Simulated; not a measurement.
**Se_P in BP (F-43m), charge +1**

How does the lattice of BP (F-43m) respond to Se_P at charge +1, and which states lie at the filling edge? The model is a cell of 54 host atoms with 1 P taken out and 1 Se put in.

Method: plane-wave PAW DFT, r2SCAN; relaxation and single points of a defect supercell at fixed charge in a uniform background.

### 1. The structure

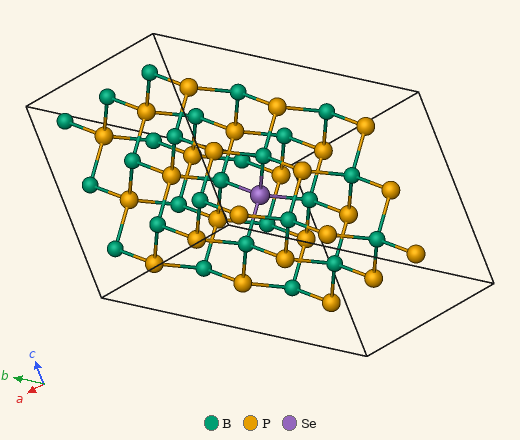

Start, viewed from a free direction; boron teal, phosphorus orange, selenium purple.

The cell holds 54 atoms: 27 B, 26 P and 1 Se. Cell: a = 9.623 Å, b = 9.623 Å, c = 9.623 Å, α = 60.0°, β = 60.0°, γ = 60.0°. It derives from BP (space group F-43m). Nearest the centre at fractional (0.250, 0.583, 0.583): Se10 at 0.00 Å, B35 at 1.96 Å, B29 at 1.96 Å, B17 at 1.96 Å, B33 at 1.96 Å, P28 at 3.21 Å, P14 at 3.21 Å, P6 at 3.21 Å. The cell carries charge +1.

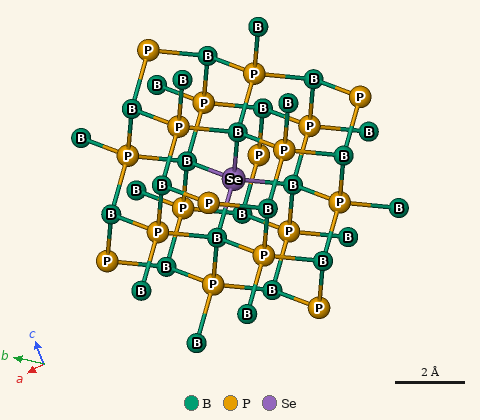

The atoms within 5 Å of the centre.

As a file:

```xyz
54
Lattice="0.0000 6.8046 6.8046 6.8046 0.0000 6.8046 6.8046 6.8046 0.0000" Properties=species:S:1:pos:R:3 pbc="T T T"
B     0.0000    0.0000    0.0000
P     3.4023    3.4023    3.4023
B     2.2682    2.2682    0.0000
P     5.6705    5.6705    3.4023
B     4.5364    4.5364    0.0000
P     7.9386    7.9386    3.4023
B     2.2682    0.0000    2.2682
P     5.6705    3.4023    5.6705
B     4.5364    2.2682    2.2682
Se    7.9386    5.6705    5.6705
B     6.8046    4.5364    2.2682
P    10.2068    7.9386    5.6705
B     4.5364    0.0000    4.5364
P     7.9386    3.4023    7.9386
B     6.8046    2.2682    4.5364
P    10.2068    5.6705    7.9386
B     9.0727    4.5364    4.5364
P    12.4750    7.9386    7.9386
B     0.0000    2.2682    2.2682
P     3.4023    5.6705    5.6705
B     2.2682    4.5364    2.2682
P     5.6705    7.9386    5.6705
B     4.5364    6.8046    2.2682
P     7.9386   10.2068    5.6705
B     2.2682    2.2682    4.5364
P     5.6705    5.6705    7.9386
B     4.5364    4.5364    4.5364
P     7.9386    7.9386    7.9386
B     6.8046    6.8046    4.5364
P    10.2068   10.2068    7.9386
B     4.5364    2.2682    6.8046
P     7.9386    5.6705   10.2068
B     6.8046    4.5364    6.8046
P    10.2068    7.9386   10.2068
B     9.0727    6.8046    6.8046
P    12.4750   10.2068   10.2068
B     0.0000    4.5364    4.5364
P     3.4023    7.9386    7.9386
B     2.2682    6.8046    4.5364
P     5.6705   10.2068    7.9386
B     4.5364    9.0727    4.5364
P     7.9386   12.4750    7.9386
B     2.2682    4.5364    6.8046
P     5.6705    7.9386   10.2068
B     4.5364    6.8046    6.8046
P     7.9386   10.2068   10.2068
B     6.8046    9.0727    6.8046
P    10.2068   12.4750   10.2068
B     4.5364    4.5364    9.0727
P     7.9386    7.9386   12.4750
B     6.8046    6.8046    9.0727
P    10.2068   10.2068   12.4750
B     9.0727    9.0727    9.0727
P    12.4750   12.4750   12.4750
```

Known beforehand: the electronic dielectric constant, 9.31, and the static one, 9.42, computed on the host (DFPT, PBEsol, on the r2SCAN cell), and a cell off the functional's own equilibrium shifts the ionic part.

The cell's shortest repeat is 9.6 Å.

### 2. Relaxation, r2SCAN

Each atom starts 0.05 Å or so off its site in a random direction: a symmetric start keeps its symmetry, and would miss off-centre moves and Jahn–Teller distortions. Forces are taken on a 2×2×2 shifted mesh. The cell holds 1 electron fewer than the neutral one, with a uniform background that keeps it neutral on the whole.

qp1.relax/input.yaml

```yaml
crystal:
  lattice:
    - [0.0, 2.26818541, 2.26818541]
    - [2.26818541, 0.0, 2.26818541]
    - [2.26818541, 2.26818541, 0.0]
  atoms:
    - { symbol: B, position: [0.0, 0.0, 0.0] }
    - { symbol: P, position: [0.75, 0.75, 0.75] }
  supercell: [3, 3, 3]
  defects: [{ substitution: { at: 9, symbol: Se } }]
total_charge: 1
basis:
  ecutwfc: 500
  xc_grid: 2
hamiltonian:
  xc: r2scan
  pseudopotentials: { kind: paw, paw: { folder: soft_1 } }
kpoints:
  mp_grid: { grid: [2, 2, 2], shift: [0.5, 0.5, 0.5] }
scf:
  occupations: { method: fixed }
  max_iter: 60
output:
  forces: true
  charged_corrections: { epsilon: 9.31, static_epsilon: 9.42 }
relax:
  f_tol: 0.02
  max_steps: 80
  random_displacement: { amplitude: 0.05, seed: 2106 }
checkpoint:
  write: "../qp1.relax.run"
  compress: false
  write_wavefunctions: true
  write_every: 100000
```

On the command line:

```console
$ dft run input.yaml --threads 4 --pin off --max-ram 7536MiB --backend cpu --events-out ev --progress --plain --runs-dir out
```

Numbers of over 12 decimals in the logs are rounded to 6 here.

The program printed:

```text
[... repeated set-up lines and file paths are left out, and long positions are rounded to six places ...]
Engine: dft, aarch64-unknown-linux-gnu
Pseudopotentials: kind: paw
Pseudopotential: B, paw, valence charge 3, recommended cutoff 500 eV (meta_gga), soft_1/B.paw
Pseudopotential: P, paw, valence charge 5, recommended cutoff 500 eV (meta_gga), soft_1/P.paw
Pseudopotential: Se, paw, valence charge 16, recommended cutoff 500 eV (meta_gga), soft_1/Se.paw
Functional definition: r2SCAN
  parameter k0 = 0.174
  parameter k1 = 0.065
  parameter a1 = 4.9479
  exchange = r2scan_x(k0 = k0, k1 = k1, a1 = a1)
  correlation = r2scan_c
Crystal: 54 atoms, lattice volume = 630.129 Å³
Basis set: ecut = 500 eV, 16049 PW (Γ), exchange–correlation on 144×144×144 points (8 copies of the dense FFT grid, shifted against one another)
Bands: 167, of which v1, the nominal top of the filled ones, is band 113 counted from 1 (112 counted from 0)
Symmetry: 1 space group operations
k-points: 4 of 8 (time reversal used)
Non-local potential: B, projectors of the file, l = 0: 2, l = 1: 2, l = 2: 1
Non-local potential: P, projectors of the file, l = 0: 2, l = 1: 2, l = 2: 1
Non-local potential: Se, projectors of the file, l = 0: 2, l = 1: 2, l = 2: 3, l = 3: 1
PAW form: soft (Blöchl's): semilocal exchange-correlation on the pseudo side does not see the compensation charge
PAW frozen core: B, regenerated for the run's functional (the file was generated under x = pbe(κ = 0.804, μ = 0.219515), c = pbe(β = 0.066725))
PAW frozen core: P, regenerated for the run's functional (the file was generated under x = pbe(κ = 0.804, μ = 0.219515), c = pbe(β = 0.066725))
PAW frozen core: Se, regenerated for the run's functional (the file was generated under x = pbe(κ = 0.804, μ = 0.219515), c = pbe(β = 0.066725))
PAW one-centre angular grid: B, 302 points (default); XC on 223 of its mesh's 2233 points in the sphere
PAW one-centre angular grid: P, 302 points (default); XC on 160 Gauss nodes
PAW one-centre angular grid: Se, 590 points (default); XC on 160 Gauss nodes
Initial density: superposition of atomic densities (chi_scale 0.1, normalization cell, long waves kept (reshape's long-wave potential 0.20 eV rms))
Initial wavefunctions: pseudopotential atomic-orbital guess
Functional: x = r2scan, c = r2scan; τ floored in thin density (d = 2e-4 eV/Å³)
SCF iter   1: F=—  HF=-29489.216531 eV  |F-HF|=—  |Δ(HF+E_count)|=         —  Δρ=8.83e-2  dr2=5.94e1  dr2_τ=5.80e0  ethr=3.10e-3  ⟨swp⟩=5.8  Hψ=2365  notcnv=0  defer=196
preconditioner: auto → Resta (q_TF=auto, 2.300 Å⁻¹)  ε∞=4.4  [insulator: Δε(μ)=2.296 eV  Ē_g=11.739 eV  n_scr=136 (ndim 8)  ℏωp=21.7 eV  f_vac=0.000  ε∞_Penn≈4.4]
SCF iter   2: F=—  HF=-29477.547496 eV  |F-HF|=—  |Δ(HF+E_count)|=    1.17e1  Δρ=4.38e-2  dr2=1.25e1  dr2_τ=2.53e-1  ethr=3.10e-3  ⟨swp⟩=3.0  Hψ=1189  notcnv=0  defer=194
SCF iter   3: F=—  HF=-29476.062453 eV  |F-HF|=—  |Δ(HF+E_count)|=    1.49e0  Δρ=9.13e-3  dr2=5.82e-1  dr2_τ=1.98e-2  ethr=3.10e-3  ⟨swp⟩=3.8  Hψ=992  notcnv=0  defer=204
SCF iter   4: F=—  HF=-29476.086378 eV  |F-HF|=—  |Δ(HF+E_count)|=   2.39e-2  Δρ=2.05e-3  dr2=2.99e-2  dr2_τ=1.24e-3  ethr=2.58e-4  ⟨swp⟩=3.0  Hψ=1180  notcnv=0  defer=207
SCF iter   5: F=—  HF=-29476.078173 eV  |F-HF|=—  |Δ(HF+E_count)|=   8.21e-3  Δρ=7.99e-4  dr2=2.40e-3  dr2_τ=2.15e-4  ethr=1.32e-5  ⟨swp⟩=3.8  Hψ=957  notcnv=0  defer=208
SCF iter   6: F=—  HF=-29476.079023 eV  |F-HF|=—  |Δ(HF+E_count)|=   8.50e-4  Δρ=1.54e-4  dr2=1.25e-4  dr2_τ=8.11e-6  ethr=1.06e-6  ⟨swp⟩=2.0  Hψ=1083  notcnv=0  defer=208
SCF iter   7: F=-29476.079061 eV  HF=-29476.079062 eV  |F-HF|=6.83e-7  |Δ(HF+E_count)|=   3.95e-5  Δρ=2.66e-5  dr2=3.73e-6  dr2_τ=3.13e-7  ethr=4.42e-9  ⟨swp⟩=4.0  Hψ=2571  notcnv=0
SCF 1 converged in 7 iterations: F = -29476.079061 eV  dr2 = 3.73e-6
  greatest PAW one-centre occupation: 1.000 electrons in one spin orbital (limit 2), on the Se atom at site 9 (counted from 0), in its partial waves of l = 2
relax step   1: F+E_penalty+E_count = -29476.07906145 eV  Δ(F+E_penalty+E_count) = +0.000e0 eV  max|allowed force component| = 2.368e0 eV/Å  Δτ_max = 0.0000 Å  (7 SCF iters, dr2 threshold 1.00e-5 eV, accepted)
[... the SCF cycles and remarks between the steps are left out from here to the last step ...]
relax step   2: F+E_penalty+E_count = -29477.54246225 eV  Δ(F+E_penalty+E_count) = -1.463e0 eV  max|allowed force component| = 1.201e0 eV/Å  Δτ_max = 0.0922 Å  (5 SCF iters, dr2 threshold 1.00e-4 eV, accepted)
relax step   3: F+E_penalty+E_count = -29477.57273027 eV  Δ(F+E_penalty+E_count) = -3.027e-2 eV  max|allowed force component| = 9.213e-1 eV/Å  Δτ_max = 0.1784 Å  (5 SCF iters, dr2 threshold 9.01e-5 eV, accepted)
relax step   4: F+E_penalty+E_count = -29477.92948846 eV  Δ(F+E_penalty+E_count) = -3.568e-1 eV  max|allowed force component| = 4.366e-2 eV/Å  Δτ_max = 0.1124 Å  (5 SCF iters, dr2 threshold 1.00e-4 eV, accepted)
relax step   5: F+E_penalty+E_count = -29477.92949413 eV  Δ(F+E_penalty+E_count) = -5.676e-6 eV  max|allowed force component| = 4.393e-2 eV/Å  Δτ_max = 0.0000 Å  (4 SCF iters, accepted)
SCF iter   1: F=—  HF=-29477.930176 eV  |F-HF|=—  |Δ(HF+E_count)|=         —  Δρ=1.95e-4  dr2=2.61e-4  dr2_τ=9.35e-5  ethr=9.95e-7  ⟨swp⟩=5.0  Hψ=1319  notcnv=0  defer=207
SCF iter   2: F=—  HF=-29477.930178 eV  |F-HF|=—  |Δ(HF+E_count)|=   1.81e-6  Δρ=1.00e-4  dr2=5.67e-5  dr2_τ=4.04e-7  ethr=1.15e-7  ⟨swp⟩=2.2  Hψ=966  notcnv=0  defer=207
SCF iter   3: F=—  HF=-29477.929962 eV  |F-HF|=—  |Δ(HF+E_count)|=   2.16e-4  Δρ=1.41e-5  dr2=1.01e-6  dr2_τ=3.99e-8  ethr=2.51e-8  ⟨swp⟩=2.0  Hψ=917  notcnv=0  defer=203
SCF iter   4: F=-29477.929962 eV  HF=-29477.929962 eV  |F-HF|=5.25e-9  |Δ(HF+E_count)|=   1.62e-7  Δρ=2.62e-6  dr2=4.87e-8  dr2_τ=2.69e-9  ethr=4.42e-11  ⟨swp⟩=6.0  Hψ=2325  notcnv=0
SCF 6 converged in 4 iterations: F = -29477.929962 eV  dr2 = 4.87e-8
relax step   6: F+E_penalty+E_count = -29477.92996181 eV  Δ(F+E_penalty+E_count) = -4.677e-4 eV  max|allowed force component| = 4.200e-3 eV/Å  Δτ_max = 0.0048 Å  (4 SCF iters, accepted)
NSCF: frozen V_eff on 4 k-points
the band table was solved once a step of the walk had ended and its energy, with any forces and stress, was formed, with the checks that follow a solve (3887 applications of the Hamiltonian). They found nothing against the state; [...]
iter 1 solved again at ethr=2.16e-11 eV; its pass at ethr=3.10e-3 eV (dr2=4.88e-8 eV) is discarded
SCF iter   1: F=—  HF=-29477.929962 eV  |F-HF|=—  |Δ(HF+E_count)|=         —  Δρ=2.62e-6  dr2=4.87e-8  dr2_τ=2.69e-9  ethr=2.16e-11  ⟨swp⟩=1.0  Hψ=1868  notcnv=0
SCF iter   2: F=-29477.929962 eV  HF=-29477.929962 eV  |F-HF|=5.09e-9  |Δ(HF+E_count)|=   9.88e-9  Δρ=1.61e-6  dr2=1.69e-8  dr2_τ=2.79e-10  ethr=2.16e-11  ⟨swp⟩=3.2  Hψ=1589  notcnv=0
SCF 7 converged in 2 iterations: F = -29477.929962 eV  dr2 = 1.69e-8
NSCF: frozen V_eff on 4 k-points
the band table was solved once a step of the walk had ended and its energy, with any forces and stress, was formed, with the checks that follow a solve (2513 applications of the Hamiltonian). They found nothing against the state; [...]
SCF converged after 2 iterations
Free energy (F): -29477.929962 eV
Harris-Foulkes:  -29477.929962 eV  (|F-HF|=5.09e-9)
Internal energy: -29477.929962 eV  (E = F + TS)
E sigma→0 (E₀):  -29477.929962 eV
Fermi energy:    9.117152 eV
--- Per-component energies (eV) ---
  E_band       = 119.099953
  E_kinetic    = 3288.396972
  E_local      = -4913.844626  (includes V_loc(G=0)·N_el)
  E_nonlocal   = 662.364206
  E_hartree    = 2188.979583
  E_xc         = -2744.736117
  E_vxc        = -2962.231711  (∫ρ·V_xc dr)
  E_paw        = -19007.240417  (= ΣΔE_a)
  E_vpaw       = -468.131295  (= ΣTr[D̂ρ^β])
  E_aug_tail   = 0.000006  (compensation charges beyond the density's cutoff)
  E_vtau       = 134.587421  (kinetic-family band-sum trace: ∫τ·v_τ [+ j·A + Jᵃ·Aᵃ] dr)
  E_ewald      = -8947.224971
  E_core_change = -4.624598  (= ΣΔE_core)
  E_smearing   = -0.000000  (= −TS)
  E_closure    = 0.000000  (closes the sum)
  E_deformation_potential = 16.371314  (in the stress; not in F)
  Σ components = -29477.929962   (vs F -29477.929962, Δ=0.00e0)
--- Forces (eV/Å), atoms counted from 1 ---
  atom   1  B     -0.00062110     0.00005860    -0.00011459
  atom   2  P      0.00136709    -0.00043609    -0.00014446
  [... 5 atoms left out ...]
  atom   8  P      0.00045586    -0.00054660     0.00014492
  [... 1 atom left out ...]
  atom  10  Se    -0.00249411     0.00249162     0.00001377
  [... 3 atoms left out ...]
  atom  14  P      0.00165225    -0.00040213     0.00074956
  [... 1 atom left out ...]
  atom  16  P     -0.00033009    -0.00072875    -0.00105264
  atom  17  B     -0.00343052     0.00260131     0.00309644
  [... 4 atoms left out ...]
  atom  22  P      0.00220081    -0.00111965     0.00141698
  [... 3 atoms left out ...]
  atom  26  P      0.00050446     0.00058943     0.00084936
  [... 2 atoms left out ...]
  atom  29  B      0.00000911    -0.00090614    -0.00048852
  [... 3 atoms left out ...]
  atom  33  B      0.00395598     0.00276829    -0.00420585
  [... 1 atom left out ...]
  atom  35  B     -0.00127295    -0.00213673    -0.00160591
  [... 19 atoms left out ...]
  max |Σ_I F_I| component: 1.79e-3 eV/Å
--- Charged-cell corrections in eV (Makov–Payne, q = +1.000 e, ε = 9.420) ---
  F (periodic)     = -29477.929962  (uncorrected; the corrections below are reported, never added to it)
  E_corr1          = +0.257494  (monopole, q²α_M/2εL)
  F Makov-Payne    = -29477.672468  (F + E_corr1; no measured alignment; for a localised charge, not one spread in a band: unchecked)
  no potential alignment in this run, which stands beside a crystal: run the host's input off dft write-host-input, and read the two finished runs by dft place-levels (neither reads a slab, a wire or a sheet, whose cell leaves a vacuum)
--- Band table (eV) ---
  k-point 0: bands = ["-41.1191", "-41.1174", "-41.1174", "-41.1064", [... 159 left out ...] "15.3524", "15.7442", "15.8827", "15.8829"]
  k-point 1: bands = ["-41.1191", "-41.1174", "-41.1174", "-41.1064", [... 159 left out ...] "15.6767", "15.8272", "15.8405", "15.9337"]
  [... further k-points left out ...]
--- Relaxed structure (6 steps of the walk, 6 accepted, 0 SCFs on fresh bases) ---
  F+E_penalty+E_count = -29477.92996181 eV   max|allowed force component| = 4.200e-3 eV/Å
  atoms:
    - { symbol: B, position: [-0.000315, 0.000307, -0.000102] }
    - { symbol: P, position: [0.249567, 0.250271, 0.249864] }
    [... 5 atoms left out ...]
    - { symbol: P, position: [0.249133, 0.582965, 0.248461] }
    [... 1 atom left out ...]
    - { symbol: Se, position: [0.249775, 0.583698, 0.583221] }
    [... 3 atoms left out ...]
    - { symbol: P, position: [0.249185, 0.919442, 0.248401] }
    [... 1 atom left out ...]
    - { symbol: P, position: [0.249190, 0.919533, 0.582614] }
    - { symbol: B, position: [-0.013250, 0.671249, 0.670835] }
    [... 4 atoms left out ...]
    - { symbol: P, position: [0.585596, 0.248828, 0.582607] }
    [... 3 atoms left out ...]
    - { symbol: P, position: [0.585605, 0.583013, 0.248415] }
    [... 2 atoms left out ...]
    - { symbol: B, position: [0.337380, 0.320680, 0.670804] }
    [... 3 atoms left out ...]
    - { symbol: B, position: [0.337410, 0.671245, 0.320178] }
    [... 1 atom left out ...]
    - { symbol: B, position: [0.337537, 0.671377, 0.670963] }
    [... 19 atoms left out ...]
```

It took 2.2 min on 4 threads of Arm Neoverse V2, shared host; peak memory 3.1 GiB.

Relaxation path:

```
step  energy less that of the first step (eV)  largest force component (eV/Å)
   1                                   0.0000                          2.3681
   2                                  -1.4634                          1.2009
   3                                  -1.4937                          0.9213
   4                                  -1.8504                          0.0437
   5                                  -1.8504                          0.0439
   6                                  -1.8509                          0.0042
```

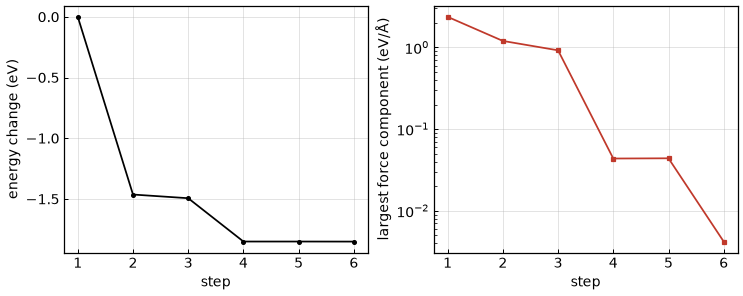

Energy and largest force along the relaxation.

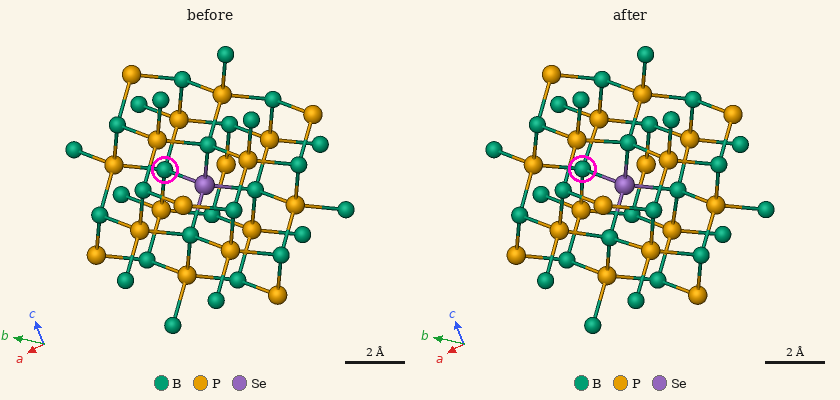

Before and after: the atoms that start within 5 Å of the centre. B35, which moves most, is ringed if it is among them.

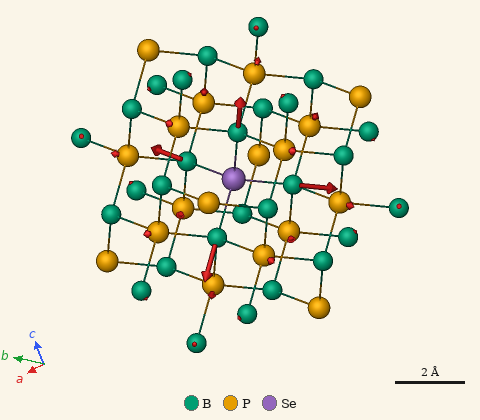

Displacements in the relaxation from the typed sites near the centre, exaggerated, the mean shift taken out; the longest in the cell stands for 0.10 Å.

The atoms that moved most (Å, from the sites as typed, ahead of the random displacement, the mean shift of all atoms taken out):

```
atom      dx      dy      dz  length
 B35   0.060   0.061   0.061   0.105
 B33  -0.059  -0.059   0.059   0.102
 B17   0.059  -0.059  -0.059   0.102
 B29  -0.059   0.058  -0.059   0.102
  P8  -0.014  -0.014  -0.009   0.021
 P46  -0.009  -0.014  -0.014   0.021
  P4  -0.014  -0.008  -0.014   0.021
 P16   0.014  -0.008   0.014   0.021
```

The largest force component ends at 0.0042 eV/Å, within the tolerance of 0.02 eV/Å. The energy fell by 1.85 eV, counted from the randomly displaced start.

Neighbours of Se10 at the end:

```
atom  distance (Å)
 B29         2.067
 B17         2.067
 B33         2.067
 B35         2.068
 P16         3.226
 P12         3.226
 P52         3.226
 P28         3.226
 P14         3.226
 P48         3.227
 P26         3.227
  P6         3.227
 P22         3.227
 P46         3.228
  P8         3.228
  P4         3.228
```

[end of part 1 of 2]

[Logs are printed without paths, hosts, clocks, repeated set-up lines and the standing remarks that a program may print on its own settings, such as how far it seeks lower states.]

[Hosts, paths, dates, database ids (printed as entryN), source tags and the programs' standing remarks are cut or masked in the printed files.]

[A defect's name tells the site on which it was built; relaxed atoms can leave that site.]

[For some hosts the program warned that the k-mesh of the response run may be too coarse for force constants and the static dielectric constant; such warnings are not shown here.]
